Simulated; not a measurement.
**Si (Fd-3m): N_Si, q = +2**

How does the lattice of Si (Fd-3m) respond to N_Si at charge +2, and which states lie at the filling edge? The model is a cell of 72 host atoms with 1 Si taken out and 1 N put in.

Calculated with an electronic-structure code; plane-wave PAW DFT, PBEsol; relaxation and single points of a defect supercell at fixed charge in a uniform background.

**1. The starting structure**

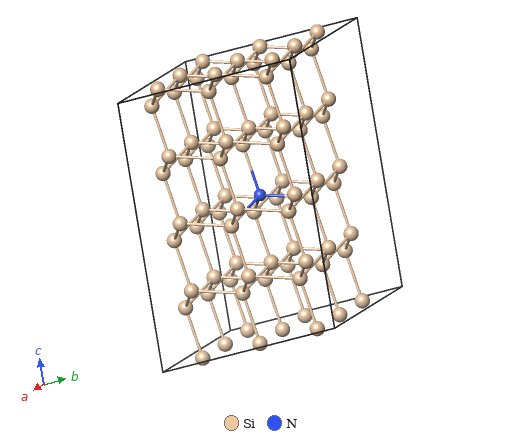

The starting structure, seen slightly off an axis (silicon light orange, nitrogen blue). Some periodic images of atoms are drawn too.

The cell holds 72 atoms: 71 Si and 1 N. Cell: a = 11.527 Å, b = 11.527 Å, c = 15.369 Å, α = 60.0°, β = 60.0°, γ = 60.0°. It derives from Si (space group Fd-3m). Nearest the centre at fractional (0.583, 0.583, 0.438): N35 at 0.00 Å, Si38 at 2.35 Å, Si60 at 2.35 Å, Si44 at 2.35 Å, Si36 at 2.35 Å, Si59 at 3.84 Å, Si57 at 3.84 Å, Si43 at 3.84 Å. The cell carries charge +2.

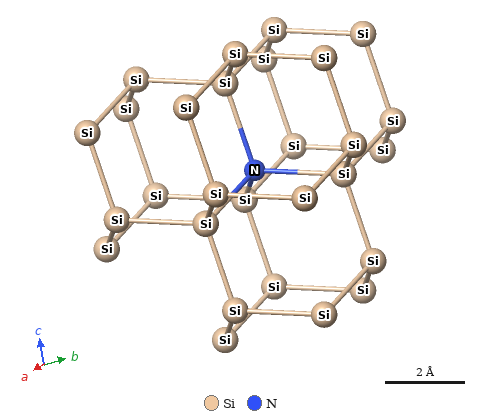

The atoms within 5 Å of the centre.

Coordinates:

```xyz
72
Lattice="0.0000 8.1506 8.1506 8.1506 0.0000 8.1506 10.8674 10.8674 0.0000" Properties=species:S:1:pos:R:3 pbc="T T T"
Si    4.0753    4.0753    4.0753
Si    2.7169    2.7169    2.7169
Si    6.7922    6.7922    4.0753
Si    5.4337    5.4337    2.7169
Si    9.5090    9.5090    4.0753
Si    8.1506    8.1506    2.7169
Si   12.2259   12.2259    4.0753
Si   10.8674   10.8674    2.7169
Si    6.7922    4.0753    6.7922
Si    5.4337    2.7169    5.4337
Si    9.5090    6.7922    6.7922
Si    8.1506    5.4337    5.4337
Si   12.2259    9.5090    6.7922
Si   10.8674    8.1506    5.4337
Si   14.9427   12.2259    6.7922
Si   13.5843   10.8674    5.4337
Si    9.5090    4.0753    9.5090
Si    8.1506    2.7169    8.1506
Si   12.2259    6.7922    9.5090
Si   10.8674    5.4337    8.1506
Si   14.9427    9.5090    9.5090
Si   13.5843    8.1506    8.1506
Si   17.6596   12.2259    9.5090
Si   16.3012   10.8674    8.1506
Si    4.0753    6.7922    6.7922
Si    2.7169    5.4337    5.4337
Si    6.7922    9.5090    6.7922
Si    5.4337    8.1506    5.4337
Si    9.5090   12.2259    6.7922
Si    8.1506   10.8674    5.4337
Si   12.2259   14.9427    6.7922
Si   10.8674   13.5843    5.4337
Si    6.7922    6.7922    9.5090
Si    5.4337    5.4337    8.1506
N     9.5090    9.5090    9.5090
Si    8.1506    8.1506    8.1506
Si   12.2259   12.2259    9.5090
Si   10.8674   10.8674    8.1506
Si   14.9427   14.9427    9.5090
Si   13.5843   13.5843    8.1506
Si    9.5090    6.7922   12.2259
Si    8.1506    5.4337   10.8674
Si   12.2259    9.5090   12.2259
Si   10.8674    8.1506   10.8674
Si   14.9427   12.2259   12.2259
Si   13.5843   10.8674   10.8674
Si   17.6596   14.9427   12.2259
Si   16.3012   13.5843   10.8674
Si    4.0753    9.5090    9.5090
Si    2.7169    8.1506    8.1506
Si    6.7922   12.2259    9.5090
Si    5.4337   10.8674    8.1506
Si    9.5090   14.9427    9.5090
Si    8.1506   13.5843    8.1506
Si   12.2259   17.6596    9.5090
Si   10.8674   16.3012    8.1506
Si    6.7922    9.5090   12.2259
Si    5.4337    8.1506   10.8674
Si    9.5090   12.2259   12.2259
Si    8.1506   10.8674   10.8674
Si   12.2259   14.9427   12.2259
Si   10.8674   13.5843   10.8674
Si   14.9427   17.6596   12.2259
Si   13.5843   16.3012   10.8674
Si    9.5090    9.5090   14.9427
Si    8.1506    8.1506   13.5843
Si   12.2259   12.2259   14.9427
Si   10.8674   10.8674   13.5843
Si   14.9427   14.9427   14.9427
Si   13.5843   13.5843   13.5843
Si   17.6596   17.6596   14.9427
Si   16.3012   16.3012   13.5843
```

Screening for the image-charge correction: ε∞ = 13.29, ε0 = 13.29, computed on the host (DFPT, PBEsol).

The cell's shortest repeat is 11.5 Å.

The total moment is held at 1 μB.

**2. Relaxing the atoms, PBEsol**

Random displacements of about 0.05 Å break the site symmetry at the start, so that the relaxation can reach a distorted minimum if there is one. Forces are taken at one point at (¼, ¼, ¼). The cell holds 2 electrons fewer than the neutral one, with a uniform background that keeps it neutral on the whole. The electron count is odd, so at least one spin is unpaired; this run locks the moment at 1 μB.

qp2_M1.relax/input.yaml

```yaml
crystal:
  lattice:
    - [0.0, 2.71686156, 2.71686156]
    - [2.71686156, 0.0, 2.71686156]
    - [2.71686156, 2.71686156, 0.0]
  atoms:
    - { symbol: Si, position: [0.75, 0.75, 0.75] }
    - { symbol: Si, position: [0.5, 0.5, 0.5] }
  supercell: [3, 3, 4]
  defects: [{ substitution: { at: 34, symbol: "N" } }]
total_charge: 2
basis:
  ecutwfc: 420
  xc_grid: 2
hamiltonian:
  xc: pbesol
kpoints:
  mp_grid: { grid: [1, 1, 1], shift: [0.25, 0.25, 0.25] }
magnetization:
  spin_polarized: true
  initial_magnetization: 1
  spin_locking: { lock_magnetization: hard }
scf:
  occupations: { method: fixed }
  max_iter: 60
output:
  forces: true
  charged_corrections: { epsilon: 13.29, static_epsilon: 13.29 }
relax:
  f_tol: 0.02
  max_steps: 80
  random_displacement: { amplitude: 0.05, seed: 9386 }
checkpoint:
  write: "../qp2_M1.relax.run"
  compress: false
  write_wavefunctions: true
  write_every: 100000
```

Launch:

```sh
$ dft run input.yaml --threads 4 --pin off --max-ram 6594MiB --backend cpu --events-out ev --progress --plain --runs-dir out
```

Numbers of over 12 decimals in the logs are rounded to 6 here.

The log of the run:

```text
[... repeated set-up lines and file paths are left out, and long positions are rounded to six places ...]
Engine: dft, aarch64-unknown-linux-gnu
Pseudopotentials: kind: paw
Pseudopotential: Si, paw, valence charge 4, recommended cutoff 420 eV (normal), Si.paw
Pseudopotential: N, paw, valence charge 5, recommended cutoff 420 eV (normal), N.paw
Functional definition: PBEsol
  exchange = pbesol_x
  correlation = pbesol_c
Crystal: 72 atoms, lattice volume = 1443.893 Å³
Basis set: ecut = 420 eV, 28153 PW (Γ), exchange–correlation on 160×160×216 points (8 copies of the dense FFT grid, shifted against one another)
Bands: 216, of which v1, the nominal top of the filled ones, is band 144 counted from 1 (143 counted from 0)
Symmetry: 1 space group operations
k-points: 1
Non-local potential: Si, projectors of the file, l = 0: 2, l = 1: 2, l = 2: 2
Non-local potential: N, projectors of the file, l = 0: 2, l = 1: 2, l = 2: 1
PAW form: soft (Blöchl's): semilocal exchange-correlation on the pseudo side does not see the compensation charge
PAW frozen core: Si, regenerated for the run's functional, and the local potential with it (the file was generated under x = pbe(κ = 0.804, μ = 0.219515), c = pbe(β = 0.066725))
PAW frozen core: N, regenerated for the run's functional, and the local potential with it (the file was generated under x = pbe(κ = 0.804, μ = 0.219515), c = pbe(β = 0.066725))
PAW one-centre angular grid: Si, 110 points (default); XC on 64 Gauss nodes
PAW one-centre angular grid: N, 110 points (default); XC on 64 Gauss nodes
Initial density: superposition of atomic densities (chi_scale 0.1, normalization cell, long waves kept (reshape's long-wave potential 0.40 eV rms))
Starting moments: Σ|m| = 1 μB on 72 of 72 sites
Initial wavefunctions: pseudopotential atomic-orbital guess
Functional: x = pbesol(κ = 0.804, μ = 0.123457), c = pbesol(β = 0.046)
SCF iter   1: F=—  HF=-44522.634445 eV  |F-HF|=—  |Δ(HF+E_count)|=         —  Δρ=2.80e-2 (↑2.62e-2 ↓2.80e-2)  dr2=7.53e1  dr2_m=8.52e-2  M=1.000 μB ∫|m|=1.004 μB  β_m=0.30  ethr=3.10e-3  ⟨swp⟩=5.0  Hψ=1518  notcnv=0  defer=134
preconditioner: auto → Resta (q_TF=auto, 2.084 Å⁻¹)  ε∞=5.4  [insulator: Δε(μ)=0.197 eV  Ē_g=7.885 eV  n_scr=224 (ndim 8)  ℏωp=16.6 eV  f_vac=0.000  ε∞_Penn≈5.4]
spin=Collinear: Resta preconditioning applied to the charge; magnetization (m = ρ↑ − ρ↓) channel mixes plain (no charge-response kernel on spin).
SCF iter   2: F=—  HF=-44514.828485 eV  |F-HF|=—  |Δ(HF+E_count)|=    7.81e0  Δρ=1.83e-2 (↑1.83e-2 ↓1.80e-2)  dr2=2.00e1  dr2_m=8.84e-3  M=1.000 μB ∫|m|=1.010 μB  β_m=0.38  ethr=3.10e-3  ⟨swp⟩=4.0  Hψ=816  notcnv=0  defer=139
SCF iter   3: F=—  HF=-44511.565108 eV  |F-HF|=—  |Δ(HF+E_count)|=    3.26e0  Δρ=1.15e-2 (↑1.15e-2 ↓1.12e-2)  dr2=8.46e0  dr2_m=3.88e-3  M=1.000 μB ∫|m|=1.028 μB  β_m=0.56  ethr=3.10e-3  ⟨swp⟩=3.0  Hψ=666  notcnv=0  defer=141
SCF iter   4: F=—  HF=-44509.438371 eV  |F-HF|=—  |Δ(HF+E_count)|=    2.13e0  Δρ=1.79e-3 (↑1.72e-3 ↓1.79e-3)  dr2=2.78e-1  dr2_m=1.13e-3  M=1.000 μB ∫|m|=1.087 μB  β_m=0.59  ethr=2.95e-3  ⟨swp⟩=3.0  Hψ=409  notcnv=0  defer=141
SCF iter   5: F=—  HF=-44509.436842 eV  |F-HF|=—  |Δ(HF+E_count)|=   1.53e-3  Δρ=8.30e-4 (↑7.58e-4 ↓8.30e-4)  dr2=3.19e-2  dr2_m=5.71e-4  M=1.000 μB ∫|m|=1.089 μB  β_m=0.80  ethr=9.69e-5  ⟨swp⟩=2.5  Hψ=665  notcnv=0  defer=141
SCF iter   6: F=—  HF=-44509.457069 eV  |F-HF|=—  |Δ(HF+E_count)|=   2.02e-2  Δρ=1.65e-4 (↑1.63e-4 ↓1.65e-4)  dr2=3.82e-3  dr2_m=4.87e-6  M=1.000 μB ∫|m|=1.081 μB  β_m=0.82  ethr=1.11e-5  ⟨swp⟩=2.5  Hψ=588  notcnv=0  defer=141
SCF iter   7: F=—  HF=-44509.458584 eV  |F-HF|=—  |Δ(HF+E_count)|=   1.52e-3  Δρ=4.32e-5 (↑3.71e-5 ↓4.32e-5)  dr2=1.32e-4  dr2_m=9.89e-7  M=1.000 μB ∫|m|=1.080 μB  β_m=0.89  ethr=1.33e-6  ⟨swp⟩=2.0  Hψ=522  notcnv=0  defer=141
SCF iter   8: F=—  HF=-44509.458650 eV  |F-HF|=—  |Δ(HF+E_count)|=   6.62e-5  Δρ=1.16e-5 (↑1.13e-5 ↓1.16e-5)  dr2=1.75e-5  dr2_m=4.80e-8  M=1.000 μB ∫|m|=1.080 μB  β_m=0.88  ethr=4.59e-8  ⟨swp⟩=2.0  Hψ=583  notcnv=0  defer=141
SCF iter   9: F=-44509.458654 eV  HF=-44509.458654 eV  |F-HF|=5.76e-7  |Δ(HF+E_count)|=   3.82e-6  Δρ=3.77e-6 (↑3.47e-6 ↓3.77e-6)  dr2=1.51e-6  dr2_m=9.25e-9  M=1.000 μB ∫|m|=1.080 μB  ethr=3.48e-9  ⟨swp⟩=4.0  Hψ=1039  notcnv=0
SCF 1 converged in 9 iterations: F = -44509.458654 eV  dr2 = 1.51e-6
  greatest PAW one-centre occupation: 0.800 electrons in one spin orbital (limit 2), on the N atom at site 34 (counted from 0), in its partial waves of l = 0
relax step   1: F+E_penalty+E_count = -44509.45865374 eV  Δ(F+E_penalty+E_count) = +0.000e0 eV  max|allowed force component| = 1.786e0 eV/Å  Δτ_max = 0.0000 Å  (9 SCF iters, dr2 threshold 1.00e-5 eV, accepted)
[... the SCF cycles and remarks between the steps are left out from here to the last step ...]
relax step   2: F+E_penalty+E_count = -44511.62885622 eV  Δ(F+E_penalty+E_count) = -2.170e0 eV  max|allowed force component| = 8.988e-1 eV/Å  Δτ_max = 0.1949 Å  (6 SCF iters, dr2 threshold 1.00e-4 eV, accepted)
relax step   3: F+E_penalty+E_count = -44512.18554863 eV  Δ(F+E_penalty+E_count) = -5.567e-1 eV  max|allowed force component| = 2.393e-1 eV/Å  Δτ_max = 0.1957 Å  (6 SCF iters, dr2 threshold 5.05e-5 eV, accepted)
relax step   4: F+E_penalty+E_count = -44512.20434012 eV  Δ(F+E_penalty+E_count) = -1.879e-2 eV  max|allowed force component| = 5.126e-2 eV/Å  Δτ_max = 0.0310 Å  (6 SCF iters, dr2 threshold 4.06e-6 eV, accepted)
relax step   5: F+E_penalty+E_count = -44512.20573468 eV  Δ(F+E_penalty+E_count) = -1.395e-3 eV  max|allowed force component| = 2.040e-2 eV/Å  Δτ_max = 0.0058 Å  (7 SCF iters, accepted)
SCF iter   1: F=—  HF=-44512.205557 eV  |F-HF|=—  |Δ(HF+E_count)|=         —  Δρ=4.44e-5 (↑4.13e-5 ↓4.44e-5)  dr2=7.90e-5  dr2_m=6.99e-7  M=1.000 μB ∫|m|=1.068 μB  β_m=0.30  ethr=3.43e-7  ⟨swp⟩=4.0  Hψ=839  notcnv=0  defer=141
SCF iter   2: F=—  HF=-44512.205902 eV  |F-HF|=—  |Δ(HF+E_count)|=   3.45e-4  Δρ=3.20e-5 (↑2.96e-5 ↓3.20e-5)  dr2=3.88e-5  dr2_m=3.72e-7  M=1.000 μB ∫|m|=1.068 μB  β_m=0.65  ethr=2.75e-8  ⟨swp⟩=1.0  Hψ=448  notcnv=0  defer=137
SCF iter   3: F=—  HF=-44512.205896 eV  |F-HF|=—  |Δ(HF+E_count)|=   5.72e-6  Δρ=9.18e-6 (↑9.18e-6 ↓9.12e-6)  dr2=5.24e-6  dr2_m=1.00e-8  M=1.000 μB ∫|m|=1.068 μB  β_m=0.56  ethr=1.35e-8  ⟨swp⟩=2.0  Hψ=571  notcnv=0  defer=137
SCF iter   4: F=—  HF=-44512.205895 eV  |F-HF|=—  |Δ(HF+E_count)|=   8.83e-7  Δρ=1.53e-6 (↑1.53e-6 ↓1.48e-6)  dr2=1.85e-7  dr2_m=1.64e-9  M=1.000 μB ∫|m|=1.068 μB  β_m=0.64  ethr=1.82e-9  ⟨swp⟩=2.0  Hψ=582  notcnv=0  defer=137
iter 5 did not close the SCF: its close was put off for a magnetic moment that had not settled (scf_convergence_deferred on its scf_iter line)
SCF iter   5: F=-44512.205895 eV  HF=-44512.205895 eV  |F-HF|=2.18e-11  |Δ(HF+E_count)|=   6.42e-9  Δρ=4.68e-7 (↑4.61e-7 ↓4.68e-7)  dr2=1.39e-8  dr2_m=4.08e-10  M=1.000 μB ∫|m|=1.068 μB  β_m=0.75  ethr=3.48e-11  ⟨swp⟩=3.0  Hψ=1014  notcnv=0
SCF iter   6: F=-44512.205895 eV  HF=-44512.205895 eV  |F-HF|=2.76e-10  |Δ(HF+E_count)|=   3.43e-9  Δρ=1.49e-7 (↑1.30e-7 ↓1.49e-7)  dr2=1.14e-9  dr2_m=4.74e-11  M=1.000 μB ∫|m|=1.068 μB  ethr=4.85e-12  ⟨swp⟩=1.0  Hψ=986  notcnv=0
SCF 6 converged in 6 iterations: F = -44512.205895 eV  dr2 = 1.14e-9
relax step   6: F+E_penalty+E_count = -44512.20589544 eV  Δ(F+E_penalty+E_count) = -1.608e-4 eV  max|allowed force component| = 8.942e-3 eV/Å  Δτ_max = 0.0019 Å  (6 SCF iters, accepted)
NSCF: frozen V_eff on 1 k-points
the band table was solved once a step of the walk had ended and its energy, with any forces and stress, was formed, with the checks that follow a solve (2437 applications of the Hamiltonian). They found nothing against the state; [...]
SCF converged after 6 iterations
Stability checked in part: among states of this total moment the steps that led to this state did not find it unstable. No probe was made; neither looks for a lower state of another moment (fixed_total_moment; see scf.lower_state_search)
Magnetization: 1.0000 μB (144.0000 up, 143.0000 down)
Absolute magnetization: 1.0714 μB (∫|ρ↑−ρ↓|, with the PAW one-centre terms)
Spin contamination: 0.0004 ħ² per cell (⟨S²⟩ above its minimum at these occupations)
Per-site moments (μB) at R_I (Å): [(0.00895952, 0.967450), (0.00838782, 0.969877), (0.00811678, 0.969180), [... 69 left out ...]
Free energy (F): -44512.205895 eV
Harris-Foulkes:  -44512.205895 eV  (|F-HF|=2.76e-10)
Internal energy: -44512.205895 eV  (E = F + TS)
E sigma→0 (E₀):  -44512.205895 eV
Fermi energy:    5.935531 (↑ 5.935531, ↓ 5.896468) eV
--- Per-component energies (eV) ---
  E_band       = 274.598344
  E_kinetic    = 2947.988094
  E_local      = -2294.678577  (includes V_loc(G=0)·N_el)
  E_nonlocal   = 1877.340465
  E_hartree    = 648.563406
  E_xc         = -3911.676427
  E_vxc        = -3362.490336  (∫ρ·V_xc dr)
  E_paw        = -35543.363123  (= ΣΔE_a)
  E_vpaw       = -190.688734  (= ΣTr[D̂ρ^β])
  E_aug_tail   = 0.000512  (compensation charges beyond the density's cutoff)
  E_ewald      = -8238.649151
  E_core_change = 2.268905  (= ΣΔE_core)
  E_smearing   = -0.000000  (= −TS)
  E_closure    = 0.000000  (closes the sum)
  E_deformation_potential = 24.899523  (in the stress; not in F)
  Σ components = -44512.205895   (vs F -44512.205895, Δ=0.00e0)
--- Forces (eV/Å), atoms counted from 1 ---
  atom   1  Si    -0.00114953    -0.00040202     0.00051902
  atom   2  Si     0.00135900    -0.00189961    -0.00033417
  [... 30 atoms left out ...]
  atom  33  Si     0.00046136     0.00046347     0.00177409
  [... 1 atom left out ...]
  atom  35  N      0.00894187     0.00501314     0.00480651
  atom  36  Si    -0.00661119    -0.00568911    -0.00546659
  [... 1 atom left out ...]
  atom  38  Si     0.00136049    -0.00339193     0.00213253
  [... 2 atoms left out ...]
  atom  41  Si    -0.00173283     0.00029799     0.00008401
  [... 1 atom left out ...]
  atom  43  Si    -0.00038141     0.00144572     0.00058402
  atom  44  Si    -0.00247047     0.00298473    -0.00314693
  [... 12 atoms left out ...]
  atom  57  Si    -0.00068435    -0.00067699    -0.00046296
  [... 1 atom left out ...]
  atom  59  Si     0.00056838    -0.00078947    -0.00116514
  atom  60  Si    -0.00022955    -0.00042776     0.00299475
  [... 12 atoms left out ...]
  max |Σ_I F_I| component: 3.54e-6 eV/Å
--- Charged-cell corrections in eV (Makov–Payne, q = +2.000 e, ε = 13.290) ---
  F (periodic)     = -44512.205895  (uncorrected; the corrections below are reported, never added to it)
  E_corr1          = +0.544943  (monopole, q²α_M/2εL)
  F Makov-Payne    = -44511.660952  (F + E_corr1; no measured alignment; for a localised charge, not one spread in a band: unchecked)
  no potential alignment in this run, which stands beside a crystal: run the host's input off dft write-host-input, and read the two finished runs by dft place-levels (neither reads a slab, a wire or a sheet, whose cell leaves a vacuum)
--- Band table (eV) ---
  k-point 0 ↑: bands = ["-10.3553", "-5.6570", "-5.0528", "-4.9583", [... 208 left out ...] "10.1334", "10.1456", "10.1711", "10.1762"]
  k-point 0 ↓: bands = ["-10.3331", "-5.6417", "-5.0375", "-4.9443", [... 208 left out ...] "10.1470", "10.1579", "10.1826", "10.1892"]
--- Relaxed structure (6 steps of the walk, 6 accepted, 0 SCFs on fresh bases) ---
  F+E_penalty+E_count = -44512.20589544 eV   max|allowed force component| = 8.942e-3 eV/Å
  atoms:
    - { symbol: Si, position: [0.249281, 0.249247, 0.188742] }
    - { symbol: Si, position: [0.167226, 0.167111, 0.124419] }
    [... 30 atoms left out ...]
    - { symbol: Si, position: [0.586599, 0.586529, 0.190383] }
    [... 1 atom left out ...]
    - { symbol: N, position: [0.583875, 0.583821, 0.437617] }
    - { symbol: Si, position: [0.511672, 0.511660, 0.382383] }
    [... 1 atom left out ...]
    - { symbol: Si, position: [0.512685, 0.512524, 0.596432] }
    [... 2 atoms left out ...]
    - { symbol: Si, position: [0.584284, 0.906992, 0.193149] }
    [... 1 atom left out ...]
    - { symbol: Si, position: [0.583893, 0.909086, 0.438734] }
    - { symbol: Si, position: [0.510311, 0.799910, 0.383591] }
    [... 12 atoms left out ...]
    - { symbol: Si, position: [0.906990, 0.584236, 0.193193] }
    [... 1 atom left out ...]
    - { symbol: Si, position: [0.909106, 0.583856, 0.438725] }
    - { symbol: Si, position: [0.799768, 0.510307, 0.383654] }
    [... 12 atoms left out ...]
```

Run time: 2.3 min. Hardware: 4 threads of Arm Neoverse V2, shared host; peak memory 3.4 GiB.

Relaxation path:

| step | energy less that of the first step (eV) | largest force component (eV/Å) |
| --- | --- | --- |
| 1 | 0.0000 | 1.7859 |
| 2 | -2.1702 | 0.8988 |
| 3 | -2.7269 | 0.2393 |
| 4 | -2.7457 | 0.0513 |
| 5 | -2.7471 | 0.0204 |
| 6 | -2.7472 | 0.0089 |

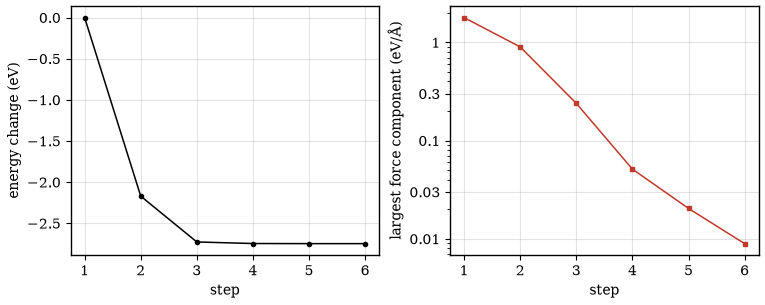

Energy and largest force along the relaxation.

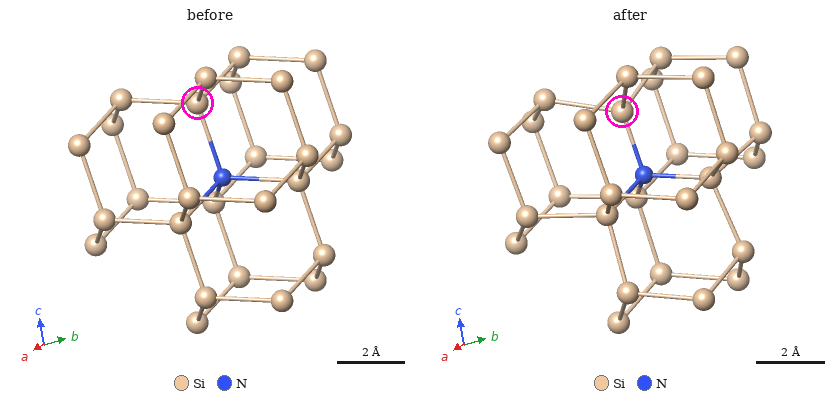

Before and after: the atoms that start within 5 Å of the centre. Si38, which moves most, is ringed if it is among them.

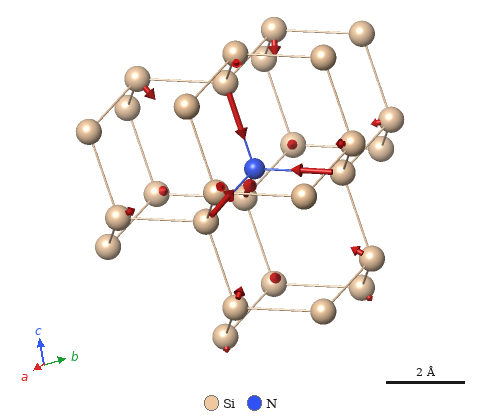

Displacements in the relaxation from the typed sites near the centre, exaggerated; the longest in the cell stands for 0.36 Å.

The atoms that moved most (Å, from the sites as typed, ahead of the random displacement):

| atom | dx | dy | dz | length |
| --- | --- | --- | --- | --- |
| Si38 | -0.208 | -0.207 | 0.205 | 0.358 |
| Si60 | 0.178 | -0.180 | -0.190 | 0.316 |
| Si44 | -0.179 | 0.177 | -0.189 | 0.315 |
| Si36 | 0.175 | 0.175 | 0.190 | 0.312 |
| Si13 | -0.083 | -0.024 | 0.088 | 0.123 |
| Si29 | -0.025 | -0.082 | 0.088 | 0.123 |
| Si57 | 0.069 | -0.017 | -0.072 | 0.101 |
| Si41 | -0.017 | 0.069 | -0.071 | 0.101 |

The largest force component ends at 0.0089 eV/Å, within the tolerance of 0.02 eV/Å. The energy fell by 2.75 eV, counted from the randomly displaced start.

Neighbours of N35 at the end:

| atom | distance (Å) |
| --- | --- |
| Si38 | 1.993 |
| Si60 | 2.032 |
| Si44 | 2.034 |
| Si36 | 2.052 |
| Si13 | 3.724 |
| Si29 | 3.724 |
| Si57 | 3.741 |
| Si41 | 3.741 |
| Si59 | 3.758 |
| Si43 | 3.758 |
| Si37 | 3.760 |
| Si33 | 3.769 |
| Si51 | 3.770 |
| Si19 | 3.771 |
| Si11 | 3.778 |
| Si27 | 3.778 |

(Continued in part 2 of 2.)

[Logs are printed without paths, hosts, clocks, repeated set-up lines and the standing remarks that a program may print on its own settings, such as how far it seeks lower states.]

[Hosts, paths, dates, database ids (printed as entryN), source tags and the programs' standing remarks are cut or masked in the printed files.]

[A defect's name tells the site on which it was built; relaxed atoms can leave that site.]

[For some hosts the program warned that the k-mesh of the response run may be too coarse for force constants and the static dielectric constant; such warnings are not shown here.]
